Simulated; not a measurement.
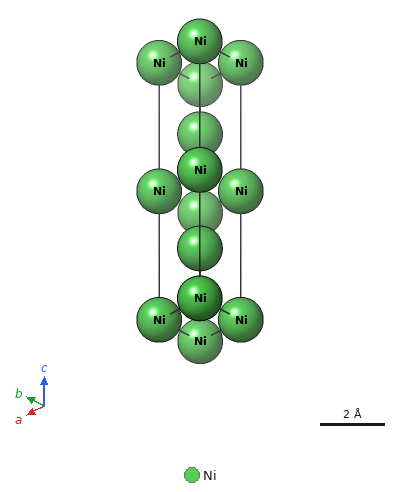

*The structure as given in the input (spheres-only view of the cell of the calculation, seen at an oblique angle). An atom can appear more than once, as a periodic image.*

# Run report: Ni, geometry relaxation (part 1 of 3)

Ni (P6₃/mmc, 4 atoms in the cell), computed with DFT PBE, scalar-relativistic, plane waves, PAW, spin-polarised.

The structure was made by swapping elements on the sites of another compound; it need not be a known phase. It belongs to a series of runs on one base structure; here: Pd -> Ni on all its sites, cell and atoms relaxed. Figures and captions count atoms from 1; the log counts them from 0 in places.

## Input
```yaml
crystal:
  lattice:
    - [2.5743861118, 0.0, 0.0]
    - [-1.2871930559, 2.2294837719, 0.0]
    - [0.0, 0.0, 8.5007034196]
  atoms:
    - { symbol: Ni, position: [0.0, 0.0, 0.0], spin: 0.84 }
    - { symbol: Ni, position: [0.3333333333, 0.6666666667, 0.25], spin: 0.84 }
    - { symbol: Ni, position: [0.0, 0.0, 0.5], spin: 0.84 }
    - { symbol: Ni, position: [0.6666666667, 0.3333333333, 0.75], spin: 0.84 }
basis:
  ecutwfc: 420
kpoints:
  mp_grid: { grid: [12, 12, 4] }
hamiltonian:
  xc: pbe
scf:
  occupations: { method: gaussian, width: 0.1 }
output:
  forces: true
  stress: true
  eigenvalues: true
  populations: true
magnetization:
  spin_polarized: true
relax:
  adjacent_minimum: "off"
  f_tol: 0.05
  max_steps: 60
  cell: { stress_tol: 0.5 }
```

Run on 1 thread of Arm Neoverse N1, 16 GiB of memory available, shared host.

Run as:
```bash
dft run input.yaml --threads 1 --pin off --max-ram 2560MiB --backend cpu --events-out ev --progress --plain --runs-dir out
```

## Log
```
Engine: dft, aarch64-unknown-linux-gnu
Pseudopotentials: kind: paw
Pseudopotential: Ni, paw, valence charge 18, recommended cutoff 420 eV (normal), Ni.paw
Functional definition: PBE
  parameter kappa = 0.804
  parameter beta = 0.06672455060314922
  exchange = pbe_x(kappa = kappa, mu = beta*pi^2/3)
  correlation = pbe_c(beta = beta)
Crystal: 4 atoms, lattice volume = 48.790 Å³
Basis set: ecut = 420 eV, 983 PW (Γ), exchange–correlation on 36×36×120 points (8 copies of the dense FFT grid, shifted against one another)
Bands: 46, of which v1, the nominal top of the filled ones, is band 36 counted from 1 (35 counted from 0)
Symmetry: 24 space group operations
Space group: P63/mmc (ITA 194), of the structure as read, at distance tolerance 3.7e-5 Å
Magnetic group: BNS 194.263 (UNI 1493), of the structure as read, at distance tolerance 3.7e-5 Å
k-points: 57 of 576
Non-local potential: Ni, projectors of the file, l = 0: 3, l = 1: 2, l = 2: 3, l = 3: 1
PAW form: soft (Blöchl's): semilocal exchange-correlation on the pseudo side does not see the compensation charge
PAW one-centre angular grid: Ni, 590 points (default); XC on 64 Gauss nodes
Initial density: superposition of atomic densities (chi_scale 0.1, normalization cell)
Starting moments: Σ|m| = 3.36 μB on 4 of 4 sites
Initial wavefunctions: pseudopotential atomic-orbital guess
Functional: x = pbe(κ = 0.804, μ = 0.2195149727645171), c = pbe(β = 0.06672455060314922)
iter 1 solved again at ethr=1.27e-3 eV; its pass at ethr=3.10e-3 eV (dr2=9.17e-1 eV) is discarded
SCF iter   1: F=—  HF=-23355.512815 eV  |F-HF|=—  |Δ(HF+E_count)|=         —  Δρ=4.83e-2 (↑8.50e-3 ↓4.83e-2)  dr2=9.19e-1  dr2_m=2.07e-1  M=3.352 μB ∫|m|=3.567 μB  β_m=0.30  ethr=1.27e-3  ⟨swp⟩=1.9  Hψ=22617  notcnv=0
Mixer restart at iter 1: flushing history
preconditioner: auto → Kerker (q_TF=auto, 2.911 Å⁻¹)  [metal: Δε(μ)=0.004 eV  Ē_g=8.557 eV  σ=0.100 eV  W_gap=0.02  n_scr=12 (ndim 8)  ℏωp=33.6 eV  f_vac=0.000  D(μ)=7.26/eV (n_scr^D=110)]
spin=Collinear: Kerker preconditioning applied to the charge; magnetization (m = ρ↑ − ρ↓) channel mixes plain (no charge-response kernel on spin).
SCF iter   2: F=—  HF=-23355.746397 eV  |F-HF|=—  |Δ(HF+E_count)|=   2.34e-1  Δρ=2.30e-2 (↑2.30e-2 ↓1.11e-2)  dr2=8.51e-2  dr2_m=7.60e-2  M=3.205 μB ∫|m|=3.496 μB  β_m=0.31  ethr=1.27e-3  ⟨swp⟩=2.0  Hψ=8079  notcnv=0
SCF iter   3: F=—  HF=-23356.734022 eV  |F-HF|=—  |Δ(HF+E_count)|=         —  Δρ=1.82e-2 (↑1.82e-2 ↓9.95e-3)  dr2=1.27e-1  dr2_m=2.24e-2  M=3.094 μB ∫|m|=3.427 μB  β_m=0.31  ethr=1.18e-4  ⟨swp⟩=2.4  Hψ=9391  notcnv=0  defer=199
Mixer restart at iter 3: flushing history
SCF iter   4: F=—  HF=-23357.465881 eV  |F-HF|=—  |Δ(HF+E_count)|=   7.32e-1  Δρ=1.42e-2 (↑1.42e-2 ↓1.01e-2)  dr2=1.27e-1  dr2_m=8.48e-3  M=3.042 μB ∫|m|=3.399 μB  β_m=0.65  ethr=1.18e-4  ⟨swp⟩=2.0  Hψ=8126  notcnv=0  defer=217
SCF iter   5: F=—  HF=-23358.465817 eV  |F-HF|=—  |Δ(HF+E_count)|=    1.00e0  Δρ=9.15e-3 (↑4.61e-3 ↓9.15e-3)  dr2=6.76e-2  dr2_m=4.22e-3  M=2.905 μB ∫|m|=3.314 μB  β_m=0.83  ethr=1.18e-4  ⟨swp⟩=2.1  Hψ=9862  notcnv=0  defer=233
SCF iter   6: F=—  HF=-23358.546362 eV  |F-HF|=—  |Δ(HF+E_count)|=   8.05e-2  Δρ=6.44e-3 (↑3.54e-3 ↓6.44e-3)  dr2=3.50e-2  dr2_m=1.35e-3  M=2.867 μB ∫|m|=3.286 μB  β_m=0.68  ethr=9.38e-5  ⟨swp⟩=2.4  Hψ=8121  notcnv=0  defer=248
SCF iter   7: F=—  HF=-23358.552994 eV  |F-HF|=—  |Δ(HF+E_count)|=   6.63e-3  Δρ=1.56e-3 (↑1.54e-3 ↓1.56e-3)  dr2=3.48e-3  dr2_m=8.77e-5  M=2.860 μB ∫|m|=3.281 μB  β_m=0.65  ethr=4.86e-5  ⟨swp⟩=2.1  Hψ=7707  notcnv=0  defer=256
SCF iter   8: F=—  HF=-23358.555741 eV  |F-HF|=—  |Δ(HF+E_count)|=   2.75e-3  Δρ=8.96e-4 (↑4.27e-4 ↓8.96e-4)  dr2=2.62e-4  dr2_m=6.19e-5  M=2.850 μB ∫|m|=3.275 μB  β_m=0.82  ethr=4.83e-6  ⟨swp⟩=2.0  Hψ=7429  notcnv=0  defer=332
SCF iter   9: F=—  HF=-23358.556139 eV  |F-HF|=—  |Δ(HF+E_count)|=   3.98e-4  Δρ=1.33e-3 (↑1.07e-3 ↓1.33e-3)  dr2=1.76e-3  dr2_m=1.16e-5  M=2.849 μB ∫|m|=3.276 μB  β_m=0.82  ethr=3.64e-7  ⟨swp⟩=2.0  Hψ=9496  notcnv=0  defer=261
SCF iter  10: F=—  HF=-23358.555777 eV  |F-HF|=—  |Δ(HF+E_count)|=   3.62e-4  Δρ=3.27e-4 (↑2.71e-4 ↓3.27e-4)  dr2=1.16e-4  dr2_m=9.73e-7  M=2.851 μB ∫|m|=3.279 μB  β_m=0.91  ethr=3.64e-7  ⟨swp⟩=2.1  Hψ=8280  notcnv=0  defer=311
SCF iter  11: F=—  HF=-23358.555762 eV  |F-HF|=—  |Δ(HF+E_count)|=   1.56e-5  Δρ=2.25e-4 (↑5.81e-5 ↓2.25e-4)  dr2=3.09e-5  dr2_m=3.34e-6  M=2.852 μB ∫|m|=3.279 μB  β_m=0.96  ethr=1.61e-7  ⟨swp⟩=2.0  Hψ=7178  notcnv=0  defer=325
SCF iter  12: F=—  HF=-23358.555760 eV  |F-HF|=—  |Δ(HF+E_count)|=   1.53e-6  Δρ=2.61e-5 (↑2.61e-5 ↓1.83e-5)  dr2=4.33e-7  dr2_m=1.03e-7  M=2.852 μB ∫|m|=3.279 μB  β_m=0.85  ethr=4.30e-8  ⟨swp⟩=1.4  Hψ=5495  notcnv=0  defer=323
SCF iter  13: F=—  HF=-23358.555760 eV  |F-HF|=—  |Δ(HF+E_count)|=   1.47e-7  Δρ=1.52e-5 (↑5.47e-6 ↓1.52e-5)  dr2=9.95e-8  dr2_m=2.23e-8  M=2.852 μB ∫|m|=3.280 μB  β_m=0.92  ethr=6.01e-10  ⟨swp⟩=2.1  Hψ=7429  notcnv=0  defer=324
SCF iter  14: F=—  HF=-23358.555760 eV  |F-HF|=—  |Δ(HF+E_count)|=   3.83e-8  Δρ=1.57e-6 (↑7.56e-7 ↓1.57e-6)  dr2=1.40e-9  dr2_m=2.34e-10  M=2.852 μB ∫|m|=3.280 μB  β_m=0.94  ethr=1.38e-10  ⟨swp⟩=2.0  Hψ=7555  notcnv=0  defer=323
SCF iter  15: F=-23358.555760 eV  HF=-23358.555760 eV  |F-HF|=1.02e-8  |Δ(HF+E_count)|=  5.13e-10  Δρ=4.04e-6 (↑9.37e-7 ↓4.04e-6)  dr2=1.10e-8  dr2_m=1.11e-9  M=2.852 μB ∫|m|=3.280 μB  ethr=1.95e-12  ⟨swp⟩=6.6  Hψ=20769  notcnv=0
SCF 1 converged in 15 iterations: F = -23358.555760 eV  dr2 = 1.10e-8
  greatest PAW one-centre occupation: 1.001 electrons in one spin orbital (limit 2), on the Ni atom at site 2 (counted from 0), in its partial waves of l = 1
relax step   1: F+E_penalty+E_count = -23358.55576021 eV  Δ(F+E_penalty+E_count) = +0.000e0 eV  max|allowed force component| = 1.850e-17 eV/Å  Δτ_max = 0.0000 Å  P = -16.641 GPa  Ω = 48.790 Å³  (15 SCF iters, dr2 threshold 1.00e-7 eV, accepted)
Crystal: 4 atoms, lattice volume = 45.561 Å³
Basis set: ecut = 420 eV, 909 PW (Γ), exchange–correlation on 36×36×120 points (8 copies of the dense FFT grid, shifted against one another)
Initial density: handed on by an earlier stage of this run
Starting moments: Σ|m| = 3.36 μB on 4 of 4 sites; this step starts from the density that it was given
Initial wavefunctions: those handed on with the density
iter 1 solved again at ethr=1.24e-4 eV; its pass at ethr=3.10e-3 eV (dr2=8.93e-2 eV) is discarded
SCF iter   1: F=—  HF=-23358.829061 eV  |F-HF|=—  |Δ(HF+E_count)|=         —  Δρ=9.28e-3 (↑9.22e-3 ↓9.28e-3)  dr2=9.18e-2  dr2_m=1.44e-4  M=2.850 μB ∫|m|=3.236 μB  β_m=0.30  ethr=1.24e-4  ⟨swp⟩=1.2  Hψ=22692  notcnv=0
preconditioner: auto → Kerker (q_TF=auto, 2.945 Å⁻¹)  [metal: Δε(μ)=0.001 eV  Ē_g=9.631 eV  σ=0.100 eV  W_gap=0.01  n_scr=12 (ndim 8)  ℏωp=34.8 eV  f_vac=0.000  D(μ)=6.89/eV (n_scr^D=108)]
spin=Collinear: Kerker preconditioning applied to the charge; magnetization (m = ρ↑ − ρ↓) channel mixes plain (no charge-response kernel on spin).
SCF iter   2: F=—  HF=-23358.798164 eV  |F-HF|=—  |Δ(HF+E_count)|=   3.09e-2  Δρ=2.91e-3 (↑2.91e-3 ↓2.56e-3)  dr2=1.00e-2  dr2_m=1.25e-4  M=2.839 μB ∫|m|=3.228 μB  β_m=0.36  ethr=1.24e-4  ⟨swp⟩=2.1  Hψ=7862  notcnv=0
SCF iter   3: F=—  HF=-23358.797386 eV  |F-HF|=—  |Δ(HF+E_count)|=   7.78e-4  Δρ=1.23e-3 (↑1.23e-3 ↓9.38e-4)  dr2=1.13e-3  dr2_m=1.57e-4  M=2.826 μB ∫|m|=3.219 μB  β_m=0.52  ethr=1.39e-5  ⟨swp⟩=1.0  Hψ=5246  notcnv=0
SCF iter   4: F=—  HF=-23358.803164 eV  |F-HF|=—  |Δ(HF+E_count)|=   5.78e-3  Δρ=1.75e-3 (↑4.02e-4 ↓1.75e-3)  dr2=7.93e-4  dr2_m=2.68e-4  M=2.806 μB ∫|m|=3.201 μB  β_m=0.76  ethr=1.57e-6  ⟨swp⟩=2.3  Hψ=9047  notcnv=0
SCF iter   5: F=—  HF=-23358.808003 eV  |F-HF|=—  |Δ(HF+E_count)|=   4.84e-3  Δρ=9.11e-4 (↑4.76e-4 ↓9.11e-4)  dr2=3.50e-4  dr2_m=7.71e-5  M=2.784 μB ∫|m|=3.178 μB  β_m=0.80  ethr=1.10e-6  ⟨swp⟩=2.0  Hψ=8830  notcnv=0
SCF iter   6: F=—  HF=-23358.808823 eV  |F-HF|=—  |Δ(HF+E_count)|=   8.20e-4  Δρ=6.54e-4 (↑6.54e-4 ↓5.90e-4)  dr2=3.45e-4  dr2_m=1.18e-5  M=2.774 μB ∫|m|=3.166 μB  β_m=0.66  ethr=4.87e-7  ⟨swp⟩=2.1  Hψ=9264  notcnv=0
SCF iter   7: F=—  HF=-23358.808718 eV  |F-HF|=—  |Δ(HF+E_count)|=   1.05e-4  Δρ=1.27e-4 (↑1.27e-4 ↓1.05e-4)  dr2=9.97e-6  dr2_m=1.66e-6  M=2.772 μB ∫|m|=3.164 μB  β_m=0.83  ethr=4.80e-7  ⟨swp⟩=2.0  Hψ=7357  notcnv=0
SCF iter   8: F=—  HF=-23358.808717 eV  |F-HF|=—  |Δ(HF+E_count)|=   5.82e-7  Δρ=5.92e-5 (↑1.72e-5 ↓5.92e-5)  dr2=1.55e-6  dr2_m=3.94e-7  M=2.771 μB ∫|m|=3.162 μB  β_m=0.92  ethr=1.38e-8  ⟨swp⟩=2.2  Hψ=9096  notcnv=0
SCF iter   9: F=—  HF=-23358.808718 eV  |F-HF|=—  |Δ(HF+E_count)|=   1.08e-6  Δρ=5.01e-5 (↑1.49e-5 ↓5.01e-5)  dr2=1.87e-6  dr2_m=1.35e-7  M=2.771 μB ∫|m|=3.162 μB  β_m=0.96  ethr=2.15e-9  ⟨swp⟩=1.8  Hψ=6640  notcnv=0
SCF iter  10: F=—  HF=-23358.808718 eV  |F-HF|=—  |Δ(HF+E_count)|=   4.56e-8  Δρ=1.11e-5 (↑7.99e-6 ↓1.11e-5)  dr2=2.38e-7  dr2_m=8.06e-9  M=2.771 μB ∫|m|=3.162 μB  β_m=0.98  ethr=2.15e-9  ⟨swp⟩=2.0  Hψ=7484  notcnv=0
SCF iter  11: F=—  HF=-23358.808718 eV  |F-HF|=—  |Δ(HF+E_count)|=   3.17e-8  Δρ=3.54e-6 (↑2.91e-6 ↓3.54e-6)  dr2=3.58e-9  dr2_m=3.03e-9  M=2.771 μB ∫|m|=3.162 μB  β_m=0.99  ethr=3.31e-10  ⟨swp⟩=2.1  Hψ=7226  notcnv=0
SCF iter  12: F=-23358.808718 eV  HF=-23358.808718 eV  |F-HF|=1.13e-7  |Δ(HF+E_count)|=   4.58e-8  Δρ=1.48e-5 (↑6.15e-6 ↓1.48e-5)  dr2=1.24e-7  dr2_m=9.77e-9  M=2.771 μB ∫|m|=3.162 μB  ethr=4.97e-12  ⟨swp⟩=2.1  Hψ=17126  notcnv=0
the search or the solves at the SCF's close seem to have found levels that the self-consistency loop had missed (the run counts 1). By its estimate they hold under 1e-12 electrons; where the run keeps them, the occupations were computed again with them
SCF 2 converged in 12 iterations: F = -23358.808718 eV  dr2 = 1.24e-7
  greatest PAW one-centre occupation: 1.001 electrons in one spin orbital (limit 2), on the Ni atom at site 0 (counted from 0), in its partial waves of l = 1
relax step   2: F+E_penalty+E_count = -23358.80871800 eV  Δ(F+E_penalty+E_count) = -2.530e-1 eV  max|allowed force component| = 6.476e-17 eV/Å  Δτ_max = 0.0000 Å  P = -7.576 GPa  Ω = 45.561 Å³  energy of the carried Pulay correction = +9.444e-4 eV  (12 SCF iters, dr2 threshold 4.00e-7 eV, accepted)
Crystal: 4 atoms, lattice volume = 43.171 Å³
Basis set: ecut = 420 eV, 825 PW (Γ), exchange–correlation on 36×36×120 points (8 copies of the dense FFT grid, shifted against one another)
iter 1 solved again at ethr=9.55e-5 eV; its pass at ethr=3.10e-3 eV (dr2=6.87e-2 eV) is discarded
SCF iter   1: F=—  HF=-23358.864463 eV  |F-HF|=—  |Δ(HF+E_count)|=         —  Δρ=8.65e-3 (↑8.02e-3 ↓8.65e-3)  dr2=7.08e-2  dr2_m=1.11e-4  M=2.779 μB ∫|m|=3.138 μB  β_m=0.30  ethr=9.55e-5  ⟨swp⟩=1.4  Hψ=23154  notcnv=0
preconditioner: auto → Kerker (q_TF=auto, 2.971 Å⁻¹)  [metal: Δε(μ)=0.002 eV  Ē_g=10.085 eV  σ=0.100 eV  W_gap=0.01  n_scr=12 (ndim 8)  ℏωp=35.7 eV  f_vac=0.000  D(μ)=6.69/eV (n_scr^D=96)]
spin=Collinear: Kerker preconditioning applied to the charge; magnetization (m = ρ↑ − ρ↓) channel mixes plain (no charge-response kernel on spin).
SCF iter   2: F=—  HF=-23358.841846 eV  |F-HF|=—  |Δ(HF+E_count)|=   2.26e-2  Δρ=2.47e-3 (↑2.47e-3 ↓2.36e-3)  dr2=7.48e-3  dr2_m=6.56e-5  M=2.769 μB ∫|m|=3.129 μB  β_m=0.35  ethr=9.55e-5  ⟨swp⟩=2.1  Hψ=7964  notcnv=0
SCF iter   3: F=—  HF=-23358.842353 eV  |F-HF|=—  |Δ(HF+E_count)|=   5.07e-4  Δρ=1.11e-3 (↑1.11e-3 ↓8.67e-4)  dr2=8.25e-4  dr2_m=1.23e-4  M=2.756 μB ∫|m|=3.119 μB  β_m=0.50  ethr=1.04e-5  ⟨swp⟩=1.5  Hψ=5446  notcnv=0
SCF iter   4: F=—  HF=-23358.847975 eV  |F-HF|=—  |Δ(HF+E_count)|=   5.62e-3  Δρ=1.77e-3 (↑3.93e-4 ↓1.77e-3)  dr2=6.99e-4  dr2_m=2.81e-4  M=2.736 μB ∫|m|=3.101 μB  β_m=0.52  ethr=1.15e-6  ⟨swp⟩=2.1  Hψ=8988  notcnv=0
SCF iter   5: F=—  HF=-23358.851524 eV  |F-HF|=—  |Δ(HF+E_count)|=   3.55e-3  Δρ=6.88e-4 (↑3.39e-4 ↓6.88e-4)  dr2=5.58e-5  dr2_m=8.95e-5  M=2.721 μB ∫|m|=3.085 μB  β_m=0.76  ethr=9.71e-7  ⟨swp⟩=2.2  Hψ=8763  notcnv=0
SCF iter   6: F=—  HF=-23358.853321 eV  |F-HF|=—  |Δ(HF+E_count)|=   1.80e-3  Δρ=4.54e-4 (↑4.54e-4 ↓4.34e-4)  dr2=1.62e-4  dr2_m=8.36e-6  M=2.705 μB ∫|m|=3.068 μB  β_m=0.76  ethr=7.76e-8  ⟨swp⟩=3.0  Hψ=11081  notcnv=0
SCF iter   7: F=—  HF=-23358.853317 eV  |F-HF|=—  |Δ(HF+E_count)|=   4.17e-6  Δρ=1.71e-4 (↑4.79e-5 ↓1.71e-4)  dr2=1.16e-5  dr2_m=2.63e-6  M=2.702 μB ∫|m|=3.065 μB  β_m=0.88  ethr=7.76e-8  ⟨swp⟩=2.0  Hψ=9304  notcnv=0
SCF iter   8: F=—  HF=-23358.853331 eV  |F-HF|=—  |Δ(HF+E_count)|=   1.43e-5  Δρ=7.22e-5 (↑1.74e-5 ↓7.22e-5)  dr2=3.12e-6  dr2_m=3.22e-7  M=2.700 μB ∫|m|=3.063 μB  β_m=0.94  ethr=1.61e-8  ⟨swp⟩=2.1  Hψ=8539  notcnv=0
SCF iter   9: F=—  HF=-23358.853332 eV  |F-HF|=—  |Δ(HF+E_count)|=   8.14e-7  Δρ=4.37e-5 (↑1.46e-5 ↓4.37e-5)  dr2=1.69e-6  dr2_m=8.85e-8  M=2.700 μB ∫|m|=3.063 μB  β_m=0.97  ethr=4.33e-9  ⟨swp⟩=2.0  Hψ=6282  notcnv=0
SCF iter  10: F=—  HF=-23358.853332 eV  |F-HF|=—  |Δ(HF+E_count)|=   3.15e-7  Δρ=7.88e-6 (↑5.17e-6 ↓7.88e-6)  dr2=4.84e-8  dr2_m=1.12e-8  M=2.700 μB ∫|m|=3.063 μB  β_m=0.99  ethr=2.34e-9  ⟨swp⟩=2.0  Hψ=7350  notcnv=0
SCF iter  11: F=—  HF=-23358.853332 eV  |F-HF|=—  |Δ(HF+E_count)|=   7.56e-8  Δρ=7.19e-6 (↑4.98e-6 ↓7.19e-6)  dr2=2.93e-8  dr2_m=1.61e-9  M=2.700 μB ∫|m|=3.063 μB  β_m=0.96  ethr=6.73e-11  ⟨swp⟩=2.0  Hψ=9327  notcnv=0
SCF iter  12: F=-23358.853332 eV  HF=-23358.853332 eV  |F-HF|=1.15e-7  |Δ(HF+E_count)|=   1.47e-8  Δρ=1.48e-5 (↑3.21e-6 ↓1.48e-5)  dr2=1.26e-7  dr2_m=1.41e-8  M=2.700 μB ∫|m|=3.063 μB  ethr=4.07e-11  ⟨swp⟩=2.1  Hψ=16823  notcnv=0
SCF 3 converged in 12 iterations: F = -23358.853332 eV  dr2 = 1.26e-7
relax step   3: F+E_penalty+E_count = -23358.85333177 eV  Δ(F+E_penalty+E_count) = -4.461e-2 eV  max|allowed force component| = 3.123e-17 eV/Å  Δτ_max = 0.0000 Å  P = +2.259 GPa  Ω = 43.171 Å³  energy of the carried Pulay correction = +1.686e-3 eV  (12 SCF iters, dr2 threshold 4.00e-7 eV, accepted)
Crystal: 4 atoms, lattice volume = 43.698 Å³
iter 1 solved again at ethr=5.79e-6 eV; its pass at ethr=3.10e-3 eV (dr2=4.17e-3 eV) is discarded
```

Run time: the PBE cell relaxation behind this (4 atoms in its input) took 3.2 min on one thread of Arm Neoverse N1. The machine was shared, so the time is rough. The program was a development build.
